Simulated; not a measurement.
# AlGeH4NO: a few dozen steps of dynamics

Aim: follow AlGeH4NO for 20 steps with a Langevin thermostat (500 K) and see how far bonds stretch and how energy moves between motion and potential.

Method: revPBE/def2-SVP with D4 dispersion; program: unnamed code, Gaussian basis.

### 1 The relaxed structure

An earlier PBE0-D4 in a triple-zeta def2 set relaxation fixed the geometry.

SMILES `[NH2][Al]1[O][GeH2]1`, 8 atoms, charge 0, spin multiplicity 1.

Atoms are counted from 1 here; the program's logs count them from 0.

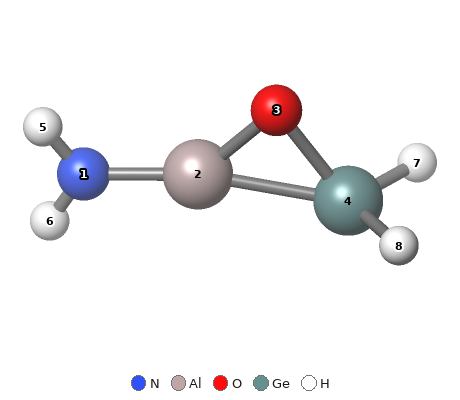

The structure; nitrogen blue, aluminium light grey, oxygen red, germanium teal, hydrogen white; atoms are numbered from 1 in the order of the file.

As a file:

```xyz
8
charge 0, multiplicity 1
N    -0.8138    1.9822   -0.4197
Al   -0.1308    0.4072   -0.0670
O     1.1007   -0.2599    0.9023
Ge    0.4577   -1.8303    0.1012
H    -0.4986    2.8483   -0.0124
H    -1.5752    2.1456   -1.0573
H     1.5881   -2.5318   -0.6839
H    -0.0359   -2.8185    1.1810
```

### 2 The run

Input file in.yaml:

```yaml
crystal:
  periodic: [false, false, false]
  atoms:
    - {symbol: N, position_ang: [-0.813823, 1.982214, -0.419702]}
    - {symbol: Al, position_ang: [-0.130828, 0.407182, -0.067008]}
    - {symbol: O, position_ang: [1.100682, -0.259858, 0.902314]}
    - {symbol: Ge, position_ang: [0.457736, -1.830309, 0.101229]}
    - {symbol: H, position_ang: [-0.498559, 2.848303, -0.012389]}
    - {symbol: H, position_ang: [-1.575235, 2.145554, -1.057341]}
    - {symbol: H, position_ang: [1.588085, -2.531762, -0.683922]}
    - {symbol: H, position_ang: [-0.035857, -2.818526, 1.181018]}
basis:
  gaussian: {orbitals: def2-SVP}
hamiltonian: {xc: {name: revPBE}, dispersion: d4}
md: {timestep: 1 fs, n_steps: 20, ensemble: nvt_langevin, temperature: 500, initial_velocities: maxwell_boltzmann, friction: 0.01, seed: 613}
```

Command:

```bash
> dft run in.yaml --threads 2 --pin off --events-out ev --progress --plain --max-ram 4352MiB
```

The program printed:

```text
Functional definition: revPBE
  name "revPBE"
  cite "Zhang & Yang, Phys. Rev. Lett. 80, 890 (1998) doi:10.1103/PhysRevLett.80.890"
  cite "Perdew, Burke & Ernzerhof, Phys. Rev. Lett. 77, 3865 (1996) doi:10.1103/PhysRevLett.77.3865"
  parameter kappa = 1.245
  parameter beta = 0.06672455060314922
  exchange = pbe_x(kappa = kappa, mu = beta*pi^2/3)
  correlation = pbe_c(beta = beta)
1091 factors; their error is unknown
mean field evaluation 1: about -66683.4982 eV, gradient 9.1e1 eV
mean field evaluation 2: about -66526.4566 eV, gradient 2.2e2 eV
mean field evaluation 4: about -66697.0243 eV, gradient 3.7e1 eV
mean field evaluation 8: about -66699.7848 eV, gradient 6.4e-1 eV
mean field evaluation 16: about -66699.7209 eV, gradient 8.7e-4 eV
mean field -66699.72091794 eV, -2451.1695330398 hartree, gradient 2.0e-5 eV, S^2 0.000000; 0 other end points of the search recorded, 0 dependent functions left out
the calculation of the forces begins
reference -66699.72097124 eV, -2451.1695349985 hartree; 32, 32 occupied and 66, 66 virtual orbitals, 1091 factors
md step     0: t =     0.00 fs  T =   437.5 K  F+E_penalty+E_count = -66700.11951009 eV  E_kin = 0.452410 eV  (28 SCF iters)
these checks for a lower state are left out or cut short: starts, cluster_reference, orbital_swaps, neighbouring_geometries, increment
1091 factors; their error is unknown
mean field -66699.66668933 eV, -2451.1675401751 hartree, gradient 1.3e-5 eV, S^2 0.000000; 0 other end points of the search recorded, 0 dependent functions left out
the calculation of the forces begins
reference -66699.66674271 eV, -2451.1675421366 hartree; 32, 32 occupied and 66, 66 virtual orbitals, 1091 factors
md step     1: t =     1.00 fs  T =   377.1 K  F+E_penalty+E_count = -66700.06569316 eV  E_kin = 0.389902 eV  (29 SCF iters, 3 dispersion substeps)
these checks for a lower state are left out or cut short: starts, cluster_reference, orbital_swaps, neighbouring_geometries, increment
1091 factors; their error is unknown
mean field evaluation 32: about -66699.6253 eV, gradient 1.3e-5 eV
mean field -66699.62530849 eV, -2451.1660194571 hartree, gradient 1.3e-5 eV, S^2 0.000000; 0 other end points of the search recorded, 0 dependent functions left out
the calculation of the forces begins
reference -66699.62536204 eV, -2451.1660214251 hartree; 32, 32 occupied and 66, 66 virtual orbitals, 1091 factors
md step     2: t =     2.00 fs  T =   334.9 K  F+E_penalty+E_count = -66700.02443120 eV  E_kin = 0.346361 eV  (29 SCF iters, 3 dispersion substeps)
these checks for a lower state are left out or cut short: starts, cluster_reference, orbital_swaps, neighbouring_geometries, increment
1091 factors; their error is unknown
mean field -66699.58910582 eV, -2451.1646890335 hartree, gradient 1.5e-5 eV, S^2 0.000000; 0 other end points of the search recorded, 0 dependent functions left out
the calculation of the forces begins
reference -66699.58915956 eV, -2451.1646910086 hartree; 32, 32 occupied and 66, 66 virtual orbitals, 1091 factors
md step     3: t =     3.00 fs  T =   274.1 K  F+E_penalty+E_count = -66699.98805554 eV  E_kin = 0.283390 eV  (29 SCF iters, 3 dispersion substeps)
these checks for a lower state are left out or cut short: starts, cluster_reference, orbital_swaps, neighbouring_geometries, increment
1091 factors; their error is unknown
mean field -66699.53748443 eV, -2451.1627919825 hartree, gradient 1.6e-5 eV, S^2 0.000000; 0 other end points of the search recorded, 0 dependent functions left out
the calculation of the forces begins
reference -66699.53753828 eV, -2451.1627939613 hartree; 32, 32 occupied and 66, 66 virtual orbitals, 1091 factors
md step     4: t =     4.00 fs  T =   210.3 K  F+E_penalty+E_count = -66699.93596765 eV  E_kin = 0.217511 eV  (30 SCF iters, 3 dispersion substeps)
these checks for a lower state are left out or cut short: starts, cluster_reference, orbital_swaps, neighbouring_geometries, increment
1091 factors; their error is unknown
mean field -66699.49042070 eV, -2451.1610624225 hartree, gradient 1.8e-5 eV, S^2 0.000000; 0 other end points of the search recorded, 0 dependent functions left out
the calculation of the forces begins
reference -66699.49047457 eV, -2451.1610644019 hartree; 32, 32 occupied and 66, 66 virtual orbitals, 1091 factors
md step     5: t =     5.00 fs  T =   172.3 K  F+E_penalty+E_count = -66699.88819383 eV  E_kin = 0.178179 eV  (30 SCF iters, 3 dispersion substeps)
these checks for a lower state are left out or cut short: starts, cluster_reference, orbital_swaps, neighbouring_geometries, increment
1091 factors; their error is unknown
mean field -66699.47101895 eV, -2451.1603494210 hartree, gradient 1.9e-5 eV, S^2 0.000000; 0 other end points of the search recorded, 0 dependent functions left out
the calculation of the forces begins
reference -66699.47107277 eV, -2451.1603513991 hartree; 32, 32 occupied and 66, 66 virtual orbitals, 1091 factors
md step     6: t =     6.00 fs  T =   160.5 K  F+E_penalty+E_count = -66699.86791624 eV  E_kin = 0.166008 eV  (30 SCF iters, 3 dispersion substeps)
these checks for a lower state are left out or cut short: starts, cluster_reference, orbital_swaps, neighbouring_geometries, increment
1091 factors; their error is unknown
mean field evaluation 64: about -66699.4879 eV, gradient 1.3e-1 eV
mean field -66699.48788394 eV, -2451.1609691981 hartree, gradient 1.9e-5 eV, S^2 0.000000; 0 other end points of the search recorded, 0 dependent functions left out
the calculation of the forces begins
reference -66699.48793769 eV, -2451.1609711732 hartree; 32, 32 occupied and 66, 66 virtual orbitals, 1091 factors
md step     7: t =     7.00 fs  T =   213.7 K  F+E_penalty+E_count = -66699.88384005 eV  E_kin = 0.220987 eV  (29 SCF iters, 3 dispersion substeps)
these checks for a lower state are left out or cut short: starts, cluster_reference, orbital_swaps, neighbouring_geometries, increment
1091 factors; their error is unknown
mean field -66699.52067419 eV, -2451.1621742176 hartree, gradient 1.9e-5 eV, S^2 0.000000; 0 other end points of the search recorded, 0 dependent functions left out
the calculation of the forces begins
reference -66699.52072782 eV, -2451.1621761883 hartree; 32, 32 occupied and 66, 66 virtual orbitals, 1091 factors
md step     8: t =     8.00 fs  T =   272.2 K  F+E_penalty+E_count = -66699.91571739 eV  E_kin = 0.281515 eV  (30 SCF iters, 3 dispersion substeps)
these checks for a lower state are left out or cut short: starts, cluster_reference, orbital_swaps, neighbouring_geometries, increment
1091 factors; their error is unknown
mean field -66699.54472801 eV, -2451.1630581793 hartree, gradient 1.8e-5 eV, S^2 0.000000; 0 other end points of the search recorded, 0 dependent functions left out
the calculation of the forces begins
reference -66699.54478150 eV, -2451.1630601447 hartree; 32, 32 occupied and 66, 66 virtual orbitals, 1091 factors
md step     9: t =     9.00 fs  T =   299.1 K  F+E_penalty+E_count = -66699.93890058 eV  E_kin = 0.309324 eV  (30 SCF iters, 3 dispersion substeps)
these checks for a lower state are left out or cut short: starts, cluster_reference, orbital_swaps, neighbouring_geometries, increment
1091 factors; their error is unknown
mean field -66699.56088958 eV, -2451.1636521058 hartree, gradient 1.8e-5 eV, S^2 0.000000; 0 other end points of the search recorded, 0 dependent functions left out
the calculation of the forces begins
reference -66699.56094293 eV, -2451.1636540665 hartree; 32, 32 occupied and 66, 66 virtual orbitals, 1091 factors
md step    10: t =    10.00 fs  T =   323.3 K  F+E_penalty+E_count = -66699.95421768 eV  E_kin = 0.334360 eV  (29 SCF iters, 3 dispersion substeps)
these checks for a lower state are left out or cut short: starts, cluster_reference, orbital_swaps, neighbouring_geometries, increment
1091 factors; their error is unknown
mean field evaluation 96: about -66699.5822 eV, gradient 1.8e-5 eV
mean field -66699.58216695 eV, -2451.1644340347 hartree, gradient 1.8e-5 eV, S^2 0.000000; 0 other end points of the search recorded, 0 dependent functions left out
the calculation of the forces begins
reference -66699.58222023 eV, -2451.1644359930 hartree; 32, 32 occupied and 66, 66 virtual orbitals, 1091 factors
md step    11: t =    11.00 fs  T =   378.4 K  F+E_penalty+E_count = -66699.97464184 eV  E_kin = 0.391302 eV  (29 SCF iters, 3 dispersion substeps)
these checks for a lower state are left out or cut short: starts, cluster_reference, orbital_swaps, neighbouring_geometries, increment
1091 factors; their error is unknown
mean field -66699.59686392 eV, -2451.1649741386 hartree, gradient 1.9e-5 eV, S^2 0.000000; 0 other end points of the search recorded, 0 dependent functions left out
the calculation of the forces begins
reference -66699.59691720 eV, -2451.1649760965 hartree; 32, 32 occupied and 66, 66 virtual orbitals, 1091 factors
md step    12: t =    12.00 fs  T =   392.7 K  F+E_penalty+E_count = -66699.98849268 eV  E_kin = 0.406127 eV  (30 SCF iters, 3 dispersion substeps)
these checks for a lower state are left out or cut short: starts, cluster_reference, orbital_swaps, neighbouring_geometries, increment
1091 factors; their error is unknown
mean field -66699.59367027 eV, -2451.1648567738 hartree, gradient 2.1e-5 eV, S^2 0.000000; 0 other end points of the search recorded, 0 dependent functions left out
the calculation of the forces begins
reference -66699.59372353 eV, -2451.1648587313 hartree; 32, 32 occupied and 66, 66 virtual orbitals, 1091 factors
md step    13: t =    13.00 fs  T =   388.0 K  F+E_penalty+E_count = -66699.98450478 eV  E_kin = 0.401235 eV  (30 SCF iters, 3 dispersion substeps)
these checks for a lower state are left out or cut short: starts, cluster_reference, orbital_swaps, neighbouring_geometries, increment
1091 factors; their error is unknown
mean field -66699.58291799 eV, -2451.1644616351 hartree, gradient 2.2e-5 eV, S^2 0.000000; 0 other end points of the search recorded, 0 dependent functions left out
the calculation of the forces begins
reference -66699.58297118 eV, -2451.1644635898 hartree; 32, 32 occupied and 66, 66 virtual orbitals, 1091 factors
md step    14: t =    14.00 fs  T =   364.2 K  F+E_penalty+E_count = -66699.97308582 eV  E_kin = 0.376594 eV  (30 SCF iters, 3 dispersion substeps)
these checks for a lower state are left out or cut short: starts, cluster_reference, orbital_swaps, neighbouring_geometries, increment
1091 factors; their error is unknown
mean field -66699.58041621 eV, -2451.1643696963 hartree, gradient 2.3e-5 eV, S^2 0.000000; 0 other end points of the search recorded, 0 dependent functions left out
the calculation of the forces begins
reference -66699.58046923 eV, -2451.1643716448 hartree; 32, 32 occupied and 66, 66 virtual orbitals, 1091 factors
md step    15: t =    15.00 fs  T =   333.3 K  F+E_penalty+E_count = -66699.97010201 eV  E_kin = 0.344664 eV  (30 SCF iters, 3 dispersion substeps)
these checks for a lower state are left out or cut short: starts, cluster_reference, orbital_swaps, neighbouring_geometries, increment
1091 factors; their error is unknown
mean field evaluation 128: about -66699.5898 eV, gradient 3.0e-5 eV
mean field -66699.58981804 eV, -2451.1647152073 hartree, gradient 2.3e-5 eV, S^2 0.000000; 0 other end points of the search recorded, 0 dependent functions left out
the calculation of the forces begins
reference -66699.58987078 eV, -2451.1647171453 hartree; 32, 32 occupied and 66, 66 virtual orbitals, 1091 factors
md step    16: t =    16.00 fs  T =   352.9 K  F+E_penalty+E_count = -66699.97910443 eV  E_kin = 0.364911 eV  (30 SCF iters, 3 dispersion substeps)
these checks for a lower state are left out or cut short: starts, cluster_reference, orbital_swaps, neighbouring_geometries, increment
1091 factors; their error is unknown
mean field -66699.58922516 eV, -2451.1646934192 hartree, gradient 2.2e-5 eV, S^2 0.000000; 0 other end points of the search recorded, 0 dependent functions left out
the calculation of the forces begins
reference -66699.58927753 eV, -2451.1646953437 hartree; 32, 32 occupied and 66, 66 virtual orbitals, 1091 factors
md step    17: t =    17.00 fs  T =   333.1 K  F+E_penalty+E_count = -66699.97819431 eV  E_kin = 0.344412 eV  (29 SCF iters, 3 dispersion substeps)
these checks for a lower state are left out or cut short: starts, cluster_reference, orbital_swaps, neighbouring_geometries, increment
1091 factors; their error is unknown
mean field -66699.56482148 eV, -2451.1637966005 hartree, gradient 2.1e-5 eV, S^2 0.000000; 0 other end points of the search recorded, 0 dependent functions left out
the calculation of the forces begins
reference -66699.56487350 eV, -2451.1637985121 hartree; 32, 32 occupied and 66, 66 virtual orbitals, 1091 factors
1091 factors; their error is unknown
mean field evaluation 160: about -66699.5648 eV, gradient 2.4e-2 eV
mean field -66699.56482148 eV, -2451.1637966005 hartree, gradient 2.1e-5 eV, S^2 0.000000; 1 other end points of the search recorded, 0 dependent functions left out
the calculation of the forces begins
reference -66699.56487350 eV, -2451.1637985121 hartree; 32, 32 occupied and 66, 66 virtual orbitals, 1091 factors
md step    18: t =    18.00 fs  T =   338.6 K  F+E_penalty+E_count = -66699.95343793 eV  E_kin = 0.350121 eV  (30 SCF iters, 3 dispersion substeps)
these checks for a lower state are left out or cut short: starts, cluster_reference, orbital_swaps, neighbouring_geometries, increment
1091 factors; their error is unknown
mean field -66699.54283575 eV, -2451.1629886399 hartree, gradient 2.1e-5 eV, S^2 0.000000; 0 other end points of the search recorded, 0 dependent functions left out
the calculation of the forces begins
reference -66699.54288752 eV, -2451.1629905423 hartree; 32, 32 occupied and 66, 66 virtual orbitals, 1091 factors
md step    19: t =    19.00 fs  T =   308.1 K  F+E_penalty+E_count = -66699.93099568 eV  E_kin = 0.318598 eV  (29 SCF iters, 3 dispersion substeps)
these checks for a lower state are left out or cut short: starts, cluster_reference, orbital_swaps, neighbouring_geometries, increment
1091 factors; their error is unknown
mean field -66699.54863753 eV, -2451.1632018515 hartree, gradient 2.2e-5 eV, S^2 0.000000; 0 other end points of the search recorded, 0 dependent functions left out
the calculation of the forces begins
reference -66699.54868916 eV, -2451.1632037489 hartree; 32, 32 occupied and 66, 66 virtual orbitals, 1091 factors
1091 factors; their error is unknown
mean field evaluation 192: about -66699.6148 eV, gradient 1.8e-1 eV
mean field -66699.54863753 eV, -2451.1632018515 hartree, gradient 2.2e-5 eV, S^2 0.000000; 1 other end points of the search recorded, 0 dependent functions left out
the calculation of the forces begins
reference -66699.54868916 eV, -2451.1632037489 hartree; 32, 32 occupied and 66, 66 virtual orbitals, 1091 factors
md step    20: t =    20.00 fs  T =   295.7 K  F+E_penalty+E_count = -66699.93637929 eV  E_kin = 0.305734 eV  (30 SCF iters, 3 dispersion substeps)
Total energy: -66699.93643092 eV, -2451.1774529955 hartree
Atom 0 at    -0.877991     2.097185    -0.329223 Å, force     0.072275    -1.447310     0.418582 eV/Å
Atom 1 at    -0.210378     0.432751    -0.065711 Å, force     1.028205    -0.445304     0.868472 eV/Å
Atom 2 at     1.166419    -0.200956     0.915351 Å, force    -1.020673    -0.384342    -1.091350 eV/Å
Atom 3 at     0.468098    -1.858228     0.068257 Å, force    -0.759367     1.295806     1.144427 eV/Å
Atom 4 at    -0.232824     2.853821    -0.146951 Å, force     0.279869     0.678746    -0.037430 eV/Å
Atom 5 at    -1.300178     2.158713    -1.245222 Å, force    -0.386572     0.568454    -0.594276 eV/Å
Atom 6 at     1.411837    -2.586618    -0.851885 Å, force     0.763513    -0.349451    -0.525584 eV/Å
Atom 7 at     0.062903    -2.838378     1.230928 Å, force     0.022750     0.083401    -0.182840 eV/Å
Dipole moment:    -0.285190     0.245338    -0.474402 e Å
```

Run time: 38 s. Hardware: 2 threads of Arm Neoverse V1, shared host.

### 3 Frames and traces

Step by step, with energies from the first frame:

| time (fs) | T (K) | potential (meV) | Al2–O3 (Å) |
| --- | --- | --- | --- |
| 0.0 | 438 | 0.0 | 1.703 |
| 1.0 | 377 | 53.8 | 1.689 |
| 2.0 | 335 | 95.1 | 1.675 |
| 3.0 | 274 | 131.5 | 1.664 |
| 4.0 | 210 | 183.5 | 1.654 |
| 5.0 | 172 | 231.3 | 1.647 |
| 6.0 | 161 | 251.6 | 1.643 |
| 7.0 | 214 | 235.7 | 1.642 |
| 8.0 | 272 | 203.8 | 1.645 |
| 9.0 | 299 | 180.6 | 1.651 |
| 10.0 | 323 | 165.3 | 1.660 |
| 11.0 | 378 | 144.9 | 1.672 |
| 12.0 | 393 | 131.0 | 1.686 |
| 13.0 | 388 | 135.0 | 1.701 |
| 14.0 | 364 | 146.4 | 1.717 |
| 15.0 | 333 | 149.4 | 1.733 |
| 16.0 | 353 | 140.4 | 1.748 |
| 17.0 | 333 | 141.3 | 1.763 |
| 18.0 | 339 | 166.1 | 1.778 |
| 19.0 | 308 | 188.5 | 1.792 |
| 20.0 | 296 | 183.1 | 1.805 |

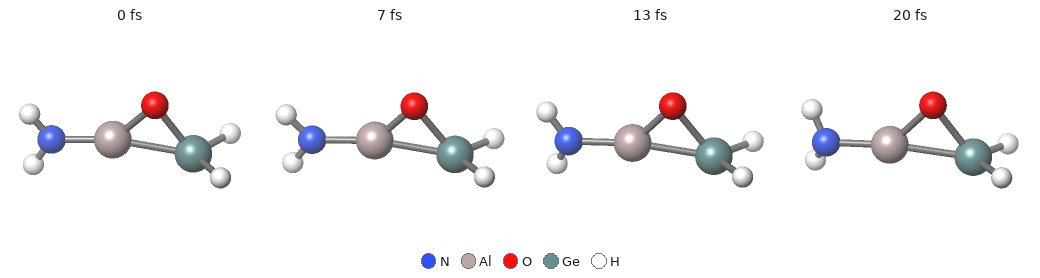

Four frames; sticks are those of the first frame.

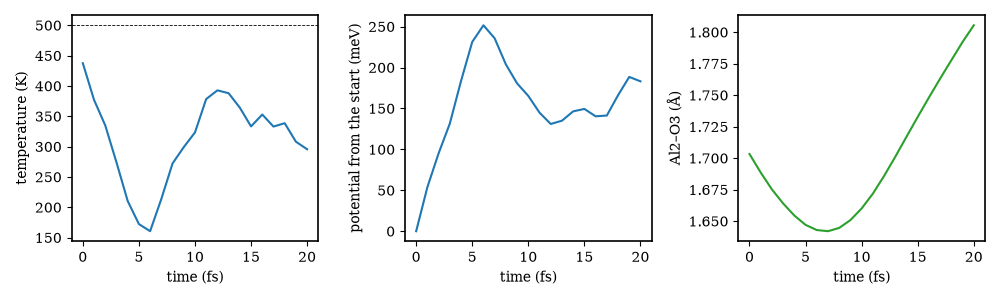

Temperature (the set value dashed), potential energy and the bond that swings most.

Positions (Å) and forces (eV/Å) at 20.0 fs:

```xyz
8

N    -0.878    2.097   -0.329    0.072   -1.447    0.419
Al   -0.210    0.433   -0.066    1.028   -0.445    0.868
O     1.166   -0.201    0.915   -1.021   -0.384   -1.091
Ge    0.468   -1.858    0.068   -0.759    1.296    1.144
H    -0.233    2.854   -0.147    0.280    0.679   -0.037
H    -1.300    2.159   -1.245   -0.387    0.568   -0.594
H     1.412   -2.587   -0.852    0.764   -0.349   -0.526
H     0.063   -2.838    1.231    0.023    0.083   -0.183
```

### 4 Summary of results

| quantity | value |
| --- | --- |
| length | 20 steps of 1.0 fs |
| temperature, first and last frame | 438, 296 K |
| temperature, second half | mean 346 K, from 296 to 393 K |
| swing of the potential | 252 meV |
| range of Al2–O3 | 1.642 to 1.805 Å |

In words: From 438 K at the start the temperature swings between 161 and 438 K: with 8 atoms it has no steady value yet; starting near a minimum, about half of the kinetic energy flows into the potential. The first value differs from the one set because the log counts other degrees of freedom than the draw of velocities did. Al2–O3 swings most, by 0.16 Å; no bond breaks. A run of 20 fs gives no averages.
